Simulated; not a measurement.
# Spin-resolved density of states of 1T-VS₂ monolayer

1T-VS₂ monolayer, with a = 3.270 Å in the plane. Computed with LDA (a plane-wave cutoff of 420 eV and 18 × 18 × 1 k-points). Moments: V 0.4 μB, on a single atom of the cell. Other orders can lie lower. The curves are smoothed (Gaussian, σ = 0.1 eV).

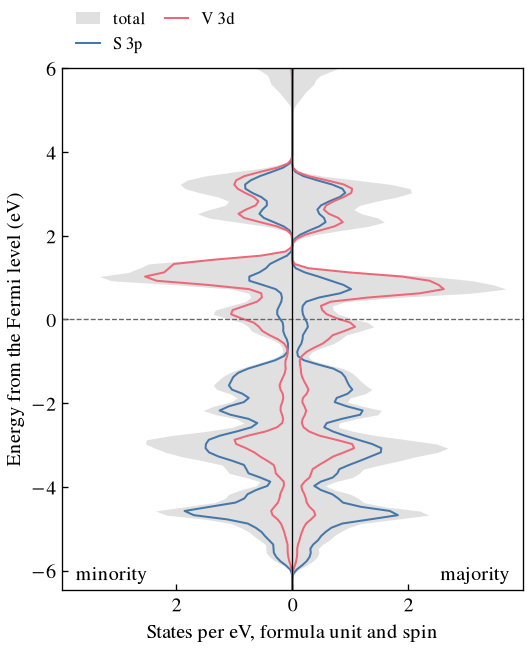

Filled majority states outnumber filled minority ones by 0.42 per formula unit: that is the net spin moment in μB. At the Fermi level the two spins have 1.1 (majority) and 1.1 (minority) states per eV and formula unit. Averaged over filled and empty states, the V 3d states of the two spins are centred at −0.44 and −0.12 eV, an exchange splitting of 0.32 eV. A measurement may find a gap here, which a calculation loses easily through its functional, its magnetic order or a cell that keeps atoms alike.

The run (SCF, bands and DOS, LDA, spin-polarised, VS2, 3 atoms, k-mesh 18×18×1, cutoff 420 eV) took 12 s on 4 threads of Arm Neoverse V1, shared host.
